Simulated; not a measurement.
**GeH (doublet): relaxing a cheap start**

Where does this start of GeH (doublet) end when it is relaxed?

Computed with an electronic-structure code, Gaussian basis. Level: UKS PBE0/def2-SVP.

### Step 1. The starting structure

2 atoms, charge 0, spin multiplicity 2.

Atoms are counted from 1 here; the program's logs count them from 0.

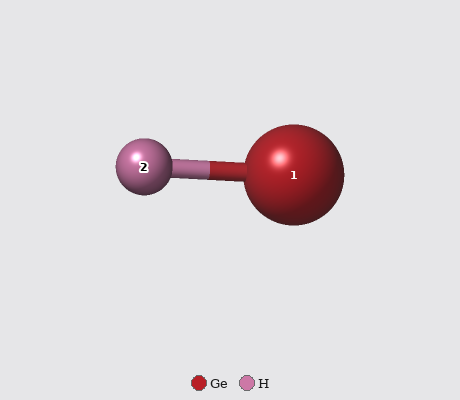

As it starts; germanium red, hydrogen pink; atoms are numbered from 1 in the order of the file.

Coordinates:

```xyz
2
GeH
Ge   -0.5953    0.4232   -0.2753
H    -0.1858   -1.1303   -0.2285
```

The start is a generated structure. Sticks and bond lists go by distance. No spin-orbit coupling is included. 

### Step 2. Relaxation

File in.yaml:

```yaml
crystal:
  periodic: [false, false, false]
  atoms:
    - {symbol: Ge, position_ang: [-0.595300, 0.423190, -0.275320]}
    - {symbol: H, position_ang: [-0.185840, -1.130300, -0.228530]}
basis:
  gaussian: {orbitals: def2-SVP}
magnetization: {spin_polarized: true, initial_magnetization: 1}
hamiltonian: {xc: pbe0}
relax: {f_tol: 0.01, max_steps: 150}
```

On the command line:

```
dft run in.yaml --threads 1 --pin off --events-out ev --progress --plain --max-ram 16896MiB --backend cuda --devices 0, --max-vram 18GiB
```

Log:

```text
Functional definition: PBE0
  name "PBE0"
  cite "Adamo & Barone, J. Chem. Phys. 110, 6158 (1999) doi:10.1063/1.478522"
  cite "Perdew, Burke & Ernzerhof, Phys. Rev. Lett. 77, 3865 (1996) doi:10.1103/PhysRevLett.77.3865"
  parent pbe
  parameter a = 0.25
  parameter kappa = 0.804
  parameter beta = 0.06672455060314922
  exchange = (1 - a)*pbe_x(kappa = kappa, mu = beta*pi^2/3) + a*exact_x
  correlation = pbe_c(beta = beta)
392 factors; integrals over basis functions are off by at most 2.5e-4 eV
mean field evaluation 1: about -56517.8025 eV, gradient 7.3e0 eV
mean field evaluation 2: about -56517.9459 eV, gradient 5.9e0 eV
mean field evaluation 4: about -56518.0581 eV, gradient 2.1e-1 eV
mean field evaluation 8: about -56518.0590 eV, gradient 2.0e-3 eV
mean field evaluation 16: about -56517.8715 eV, gradient 1.4e0 eV
mean field -56518.05900066 eV, -2077.0003589579 hartree, gradient 6.9e-6 eV, S^2 0.753595; 1 other end points of the search recorded, 0 dependent functions left out
the calculation of the forces begins
reference -56518.05901924 eV, -2077.0003596407 hartree; 17, 16 occupied and 20, 21 virtual orbitals, 392 factors
relax step   1: F+E_penalty+E_count = -56518.05900066 eV  Δ(F+E_penalty+E_count) = +0.000e0 eV  max|allowed force component| = 3.862e-2 eV/Å  Δτ_max = 0.0000 Å  (33 SCF iters, accepted)
these checks for a lower state are left out or cut short: starts, cluster_reference, orbital_swaps, neighbouring_geometries, increment
392 factors; integrals over basis functions are off by at most 2.5e-4 eV
mean field -56518.05906014 eV, -2077.0003611437 hartree, gradient 2.7e-5 eV, S^2 0.753592; 0 other end points of the search recorded, 0 dependent functions left out
the calculation of the forces begins
reference -56518.05907872 eV, -2077.0003618266 hartree; 17, 16 occupied and 20, 21 virtual orbitals, 392 factors
relax step   2: F+E_penalty+E_count = -56518.05906014 eV  Δ(F+E_penalty+E_count) = -5.948e-5 eV  max|allowed force component| = 2.967e-3 eV/Å  Δτ_max = 0.0014 Å  (23 SCF iters, accepted)
392 factors; integrals over basis functions are off by at most 2.5e-4 eV
mean field evaluation 32: about -56518.0591 eV, gradient 7.7e-3 eV
mean field -56518.05906014 eV, -2077.0003611437 hartree, gradient 2.7e-5 eV, S^2 0.753592; 2 other end points of the search recorded, 0 dependent functions left out
the calculation of the forces begins
reference -56518.05907872 eV, -2077.0003618266 hartree; 17, 16 occupied and 20, 21 virtual orbitals, 392 factors
Total energy: -56518.05907872 eV, -2077.0003618266 hartree
Atom 0 at    -0.594946     0.421847    -0.275280 Å, force     0.000782    -0.002967     0.000089 eV/Å
Atom 1 at    -0.186194    -1.128957    -0.228570 Å, force    -0.000782     0.002967    -0.000089 eV/Å
Dipole moment:     0.000001    -0.000002     0.000000 e Å
```

It took 1.7 s on 1 × NVIDIA H100 80GB HBM3 with 1 thread of AMD EPYC 7R13 (Zen 3), shared host; peak host memory 1.5 GiB.

Relaxation path:

| step | energy from step 1 (eV) | largest force component (eV/Å) |
| --- | --- | --- |
| 1 | 0.0000 | 0.0386 |
| 2 | -0.0001 | 0.0030 |

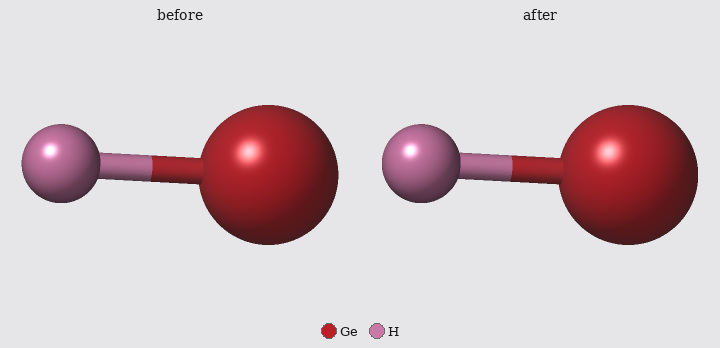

Before and after, at one scale.

The bond:

| bond | before (Å) | after (Å) | change (Å) |
| --- | --- | --- | --- |
| Ge1–H2 | 1.607 | 1.604 | -0.003 |

Mulliken charges at the end point, from the report:

| atom | value (e) |
| --- | --- |
| Ge1 | 0.10 |
| H2 | -0.10 |

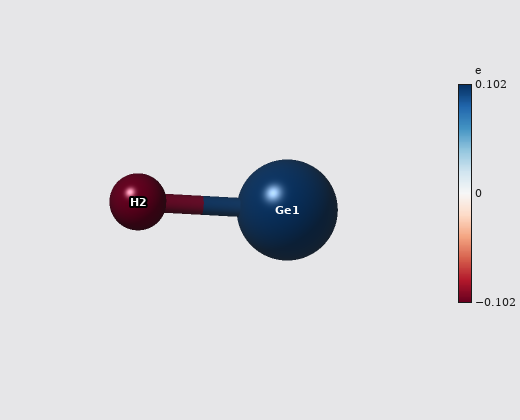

Mulliken charges at the end point, from the report, as colours on the atoms.

At the end: Bond lengths: Ge1–H2 1.604 Å.

### Step 3. What came out

```
                  quantity           value
                     steps               2
             energy gained        0.000 eV
shift from the start (rms)         0.001 Å
              total energy  -56518.0591 eV
             dipole moment          0.00 D
                      ⟨S²⟩           0.754
```

In words: The bonds of the start are those of the end. Ge1–H2 went from 1.607 to 1.604 Å. No vibrations were run, so this is a stationary point, not a proven minimum, and this spin need not be the ground state's.
